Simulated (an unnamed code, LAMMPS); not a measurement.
# Squeezing and shearing glassy B2O3 (100 atoms)

How stiff is glassy B2O3 (100 atoms), and how do its levels respond to strain?

Main program and level: unnamed code; Kohn-Sham DFT, PBE, PAW (set soft_2), plane waves.

## (1) Starting point

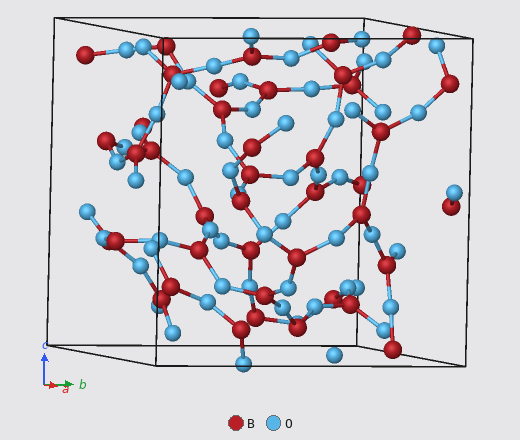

The cell as given, slightly off an axis (boron red, oxygen blue). Bonds to atoms that aren't drawn are left out. Some periodic images of atoms are drawn too.

The cell holds 100 atoms: 40 B and 60 O. Cell: a = 10.421 Å, b = 10.421 Å, c = 10.421 Å, α = 90.0°, β = 90.0°, γ = 90.0°. 100 atoms (40 B, 60 O) placed at random at 1.93 g/cm³, melted at 3000 K for 20 ps at fixed volume with the Buckingham and Coulomb pair potential of Guillot and Sator (Geochim. Cosmochim. Acta 71, 1249 (2007)) with the boron terms of Wang et al. (J. Non-Cryst. Solids 498, 294 (2018)). Quenched from 3000 K to 300 K at 100 K/ps and fixed volume, held 10 ps at zero pressure.

Limits known from the start: The quench rate of 100 K/ps is many orders above laboratory rates, so the cell is likely richer in defects and strain than a real sample. The network of bonds at the start is that of the classical potential that made the cell, and needn't be the one that DFT or experiment would give. The Brillouin zone is sampled at Γ only.

## (2) Single point at the start

A single point comes first, to see the forces before anything moves.

Input file input.yaml:

```yaml
crystal:
  lattice:
    - [10.42109, 0.0, 0.0]
    - [0.0, 10.42109, 0.0]
    - [0.0, 0.0, 10.42109]
  atoms:
    - { symbol: B, position: [0.59662, 0.43243, 0.55905] }
    - { symbol: B, position: [0.42715, 0.39756, 0.74684] }
    - { symbol: B, position: [0.28226, 0.86615, 0.81363] }
    - { symbol: B, position: [0.27658, 0.59829, 0.79653] }
    - { symbol: B, position: [0.00058, 0.29422, 0.6669] }
    - { symbol: B, position: [0.3582, 0.8508, 0.1483] }
    - { symbol: B, position: [0.66294, 0.46516, 0.19362] }
    - { symbol: B, position: [0.82404, 0.32488, 0.49269] }
    - { symbol: B, position: [0.5105, 0.67154, 0.60443] }
    - { symbol: B, position: [0.93174, 0.06698, 0.23694] }
    - { symbol: B, position: [0.06455, 0.64865, 0.08961] }
    - { symbol: B, position: [0.55201, 0.74107, 0.86017] }
    - { symbol: B, position: [0.87694, 0.49078, 0.32399] }
    - { symbol: B, position: [0.24716, 0.23486, 0.61033] }
    - { symbol: B, position: [0.02658, 0.52601, 0.78725] }
    - { symbol: B, position: [0.77784, 0.84252, 0.0372] }
    - { symbol: B, position: [0.97196, 0.28265, 0.10933] }
    - { symbol: B, position: [0.48473, 0.63696, 0.08589] }
    - { symbol: B, position: [0.87266, 0.98686, 0.48054] }
    - { symbol: B, position: [0.84376, 0.70809, 0.45312] }
    - { symbol: B, position: [0.52188, 0.97143, 0.98012] }
    - { symbol: B, position: [0.12585, 0.05847, 0.89334] }
    - { symbol: B, position: [0.34008, 0.37997, 0.41579] }
    - { symbol: B, position: [0.2794, 0.75642, 0.48779] }
    - { symbol: B, position: [0.66079, 0.04064, 0.62684] }
    - { symbol: B, position: [0.41244, 0.03045, 0.6495] }
    - { symbol: B, position: [0.51415, 0.03252, 0.35011] }
    - { symbol: B, position: [0.26343, 0.1007, 0.33511] }
    - { symbol: B, position: [0.22317, 0.28781, 0.155] }
    - { symbol: B, position: [0.90673, 0.74248, 0.70997] }
    - { symbol: B, position: [0.79676, 0.35998, 0.93219] }
    - { symbol: B, position: [0.30118, 0.25661, 0.93199] }
    - { symbol: B, position: [0.69227, 0.84737, 0.28948] }
    - { symbol: B, position: [0.89587, 0.96568, 0.85598] }
    - { symbol: B, position: [0.6385, 0.16083, 0.86663] }
    - { symbol: B, position: [0.21108, 0.57697, 0.3039] }
    - { symbol: B, position: [0.56912, 0.28332, 0.32642] }
    - { symbol: B, position: [0.10789, 0.88349, 0.14907] }
    - { symbol: B, position: [0.83723, 0.5993, 0.97726] }
    - { symbol: B, position: [0.12085, 0.96282, 0.49852] }
    - { symbol: O, position: [0.13907, 0.60097, 0.1879] }
    - { symbol: O, position: [0.31158, 0.29562, 0.05743] }
    - { symbol: O, position: [0.89512, 0.37824, 0.39552] }
    - { symbol: O, position: [0.31854, 0.12434, 0.62446] }
    - { symbol: O, position: [0.78149, 0.49149, 0.92567] }
    - { symbol: O, position: [0.98795, 0.40645, 0.74055] }
    - { symbol: O, position: [0.56677, 0.86401, 0.90817] }
    - { symbol: O, position: [0.38176, 0.04097, 0.35119] }
    - { symbol: O, position: [0.9046, 0.60757, 0.38523] }
    - { symbol: O, position: [0.86766, 0.72471, 0.5813] }
    - { symbol: O, position: [0.57128, 0.55635, 0.15156] }
    - { symbol: O, position: [0.28504, 0.7347, 0.80178] }
    - { symbol: O, position: [0.06678, 0.78373, 0.07197] }
    - { symbol: O, position: [0.26522, 0.46164, 0.33577] }
    - { symbol: O, position: [0.12224, 0.24113, 0.65737] }
    - { symbol: O, position: [0.43248, 0.93617, 0.07446] }
    - { symbol: O, position: [0.55055, 0.09524, 0.94537] }
    - { symbol: O, position: [0.6301, 0.33955, 0.22056] }
    - { symbol: O, position: [0.67502, 0.09986, 0.74789] }
    - { symbol: O, position: [0.57657, 0.15272, 0.35675] }
    - { symbol: O, position: [0.78725, 0.49736, 0.22536] }
    - { symbol: O, position: [0.50548, 0.65, 0.9515] }
    - { symbol: O, position: [0.90335, 0.31728, 0.00052] }
    - { symbol: O, position: [0.58011, 0.91986, 0.32525] }
    - { symbol: O, position: [0.55718, 0.71995, 0.72624] }
    - { symbol: O, position: [0.52262, 0.37536, 0.65869] }
    - { symbol: O, position: [0.20686, 0.86039, 0.52806] }
    - { symbol: O, position: [0.6972, 0.36042, 0.50555] }
    - { symbol: O, position: [0.16514, 0.06217, 0.41784] }
    - { symbol: O, position: [0.89787, 0.86564, 0.76759] }
    - { symbol: O, position: [0.82006, 0.94709, 0.96751] }
    - { symbol: O, position: [0.99225, 0.05785, 0.86759] }
    - { symbol: O, position: [0.89483, 0.26365, 0.59012] }
    - { symbol: O, position: [0.87363, 0.02295, 0.35059] }
    - { symbol: O, position: [0.0235, 0.98693, 0.1791] }
    - { symbol: O, position: [0.24992, 0.20833, 0.25845] }
    - { symbol: O, position: [0.53355, 0.02528, 0.59302] }
    - { symbol: O, position: [0.39886, 0.72134, 0.14466] }
    [... 16 atom lines left out ...]
    - { symbol: O, position: [0.36523, 0.51739, 0.74369] }
    - { symbol: O, position: [0.15602, 0.54958, 0.8161] }
    - { symbol: O, position: [0.46478, 0.35479, 0.38186] }
    - { symbol: O, position: [0.73203, 0.84889, 0.16397] }
    - { symbol: O, position: [0.40055, 0.7227, 0.54704] }
    - { symbol: O, position: [0.9623, 0.5893, 0.03142] }
kpoints:
  mp_grid: { grid: [1, 1, 1] }
hamiltonian:
  xc: pbe
scf:
  occupations: { method: fixed }
output:
  forces: true
```

Command:

```console
$ dft run input.yaml --threads 4 --pin off --max-ram 8192MiB --backend cpu --events-out ev --progress --plain --runs-dir out
```

Numbers of over 12 decimals in the logs are rounded to 6 here.

What it wrote:

```text
Engine: dft, aarch64-unknown-linux-gnu
Pseudopotentials: kind: paw
Pseudopotential: B, paw, valence charge 3, recommended cutoff 420 eV (normal), B.paw
Pseudopotential: O, paw, valence charge 6, recommended cutoff 420 eV (normal), O.paw
[... 5 lines on functional and potentials left out ...]
Crystal: 100 atoms, lattice volume = 1131.721 Å³
Basis set: ecut = 420 eV, 22119 PW (Γ), exchange–correlation on 144×144×144 points (8 copies of the dense FFT grid, shifted against one another)
Bands: 340, of which v1, the nominal top of the filled ones, is band 240 counted from 1 (239 counted from 0)
Symmetry: 1 space group operations
Space group: P1 (ITA 1), of the structure as read, at distance tolerance 1.0e-4 Å
k-points: 1
[... 5 lines on functional and potentials left out ...]
Initial density: superposition of atomic densities (neutral atoms: chi_scale 0, normalization atom), corrected by the library's trained network
Initial wavefunctions: pseudopotential atomic-orbital guess
Functional: x = pbe(κ = 0.804, μ = 0.219515), c = pbe(β = 0.066725)
SCF iter   1: F=—  HF=-40353.122316 eV  |F-HF|=—  |Δ(HF+E_count)|=         —  Δρ=4.17e-3  dr2=1.56e-1  ethr=1.77e-3  ⟨swp⟩=5.0  Hψ=1083  notcnv=0  defer=96
preconditioner: auto → Resta (q_TF=auto, 2.365 Å⁻¹)  ε∞=3.1  [insulator: Δε(μ)=4.636 eV  Ē_g=16.795 eV  n_scr=250 (ndim 8)  ℏωp=24.2 eV  f_vac=0.163  ε∞_Penn≈3.1]
SCF iter   2: F=—  HF=-40353.128234 eV  |F-HF|=—  |Δ(HF+E_count)|=   5.92e-3  Δρ=1.96e-3  dr2=2.48e-2  ethr=3.25e-5  ⟨swp⟩=3.0  Hψ=514  notcnv=0  defer=98
SCF iter   3: F=—  HF=-40353.137573 eV  |F-HF|=—  |Δ(HF+E_count)|=   9.34e-3  Δρ=7.47e-4  dr2=5.84e-3  ethr=5.16e-6  ⟨swp⟩=3.0  Hψ=428  notcnv=0  defer=70
automatic band count: iteration 3 solves 312 bands in place of 340: the levels show a gap, and the empty bands left out lie too high to hold charge; the band table lists the bands solved (type scf.n_extra_bands for more)
SCF iter   4: F=—  HF=-40353.138678 eV  |F-HF|=—  |Δ(HF+E_count)|=   1.11e-3  Δρ=1.83e-4  dr2=3.59e-4  ethr=1.22e-6  ⟨swp⟩=2.0  Hψ=418  notcnv=0  defer=70
SCF iter   5: F=—  HF=-40353.138773 eV  |F-HF|=—  |Δ(HF+E_count)|=   9.50e-5  Δρ=8.43e-5  dr2=6.04e-5  ethr=7.48e-8  ⟨swp⟩=2.0  Hψ=470  notcnv=0  defer=70
SCF iter   6: F=—  HF=-40353.140467 eV  |F-HF|=—  |Δ(HF+E_count)|=   1.69e-3  Δρ=2.57e-5  dr2=6.15e-6  ethr=1.26e-8  ⟨swp⟩=2.0  Hψ=494  notcnv=0  defer=70
SCF iter   7: F=—  HF=-40353.140471 eV  |F-HF|=—  |Δ(HF+E_count)|=   4.19e-6  Δρ=1.09e-5  dr2=1.10e-6  ethr=1.28e-9  ⟨swp⟩=2.0  Hψ=469  notcnv=0  defer=70
SCF iter   8: F=—  HF=-40353.140472 eV  |F-HF|=—  |Δ(HF+E_count)|=   2.38e-7  Δρ=3.40e-6  dr2=1.10e-7  ethr=2.28e-10  ⟨swp⟩=2.0  Hψ=483  notcnv=0  defer=70
SCF iter   9: F=-40353.140472 eV  HF=-40353.140472 eV  |F-HF|=7.23e-9  |Δ(HF+E_count)|=   8.65e-8  Δρ=9.22e-7  dr2=1.02e-8  ethr=2.08e-11  ⟨swp⟩=3.0  Hψ=796  notcnv=0
SCF 1 converged in 9 iterations: F = -40353.140472 eV  dr2 = 1.02e-8
  greatest PAW one-centre occupation: 0.861 electrons in one spin orbital (limit 2), on the O atom at site 41 (counted from 0), in its partial waves of l = 0
SCF converged after 9 iterations
Free energy (F): -40353.140472 eV
Harris-Foulkes:  -40353.140472 eV  (|F-HF|=7.23e-9)
Internal energy: -40353.140472 eV  (E = F + TS)
E sigma→0 (E₀):  -40353.140472 eV
Fermi energy:    1.680715 eV
--- Per-component energies (eV) ---
  E_band       = -2940.622293
  E_kinetic    = 12418.886151
  E_local      = -33073.746550  (includes V_loc(G=0)·N_el)
  E_nonlocal   = 3346.308459
  E_hartree    = 11865.871940
  E_xc         = -5619.340078
  E_vxc        = -7050.085736  (∫ρ·V_xc dr)
  E_paw        = -12683.333903  (= ΣΔE_a)
  E_vpaw       = -2313.884891  (= ΣTr[D̂ρ^β])
  E_aug_tail   = 0.153825  (compensation charges beyond the density's cutoff)
  E_ewald      = -16607.940316
  E_smearing   = -0.000000  (= −TS)
  E_closure    = -0.000000  (closes the sum)
  Σ components = -40353.140472   (vs F -40353.140472, Δ=0.00e0)
--- Forces (eV/Å), atoms counted from 1 ---
  atom   1  B     -0.42144566     1.66300833     2.08537952
  atom   2  B     -1.46276088     0.78632803     0.09104426
  atom   3  B     -0.64802000     1.91082282    -1.41585830
  atom   4  B     -1.41309176     1.30909884    -0.78971515
  atom   5  B      0.92967515     1.73695975    -1.04655919
  atom   6  B     -0.14286568    -0.67569803    -2.46297620
  atom   7  B     -1.06762852     0.51858177     0.61953109
  atom   8  B      1.58683305     1.44624804     1.27493959
  atom   9  B     -0.46112612    -0.29996827     1.54155948
  atom  10  B      1.29197127     0.50483040     0.53366305
  atom  11  B     -1.23225938     1.91633275     1.36727775
  atom  12  B     -1.80716954    -0.12535485     0.04802633
  atom  13  B     -2.76389063     0.98139370     2.05531753
  atom  14  B     -0.43249201    -0.67016879    -0.98459601
[...]
atom  99  O     -0.58668395     0.37515080    -0.59926243
  atom 100  O      0.35313057    -1.16053401     0.00612134
  max |Σ_I F_I| component: 1.75e-5 eV/Å
```

Elapsed: 12 s, on 4 threads of Arm Neoverse V1, shared host; peak memory 1.2 GiB; 40 s of CPU time.

The column dr2 measures how far the density is from self-consistency, as an energy; F and HF (Harris–Foulkes) agree once it is small.

The r.m.s. force at the start is 0.90 eV/Å.

(Part 1 of 4 ends here.)

[Logs are printed without paths, hosts, clocks, repeated set-up lines and the standing remarks that a program may print on its own settings, such as how far it seeks lower states.]

[Hosts, paths, dates, database ids (printed as entryN), source tags and the programs' standing remarks are cut or masked in the printed files.]
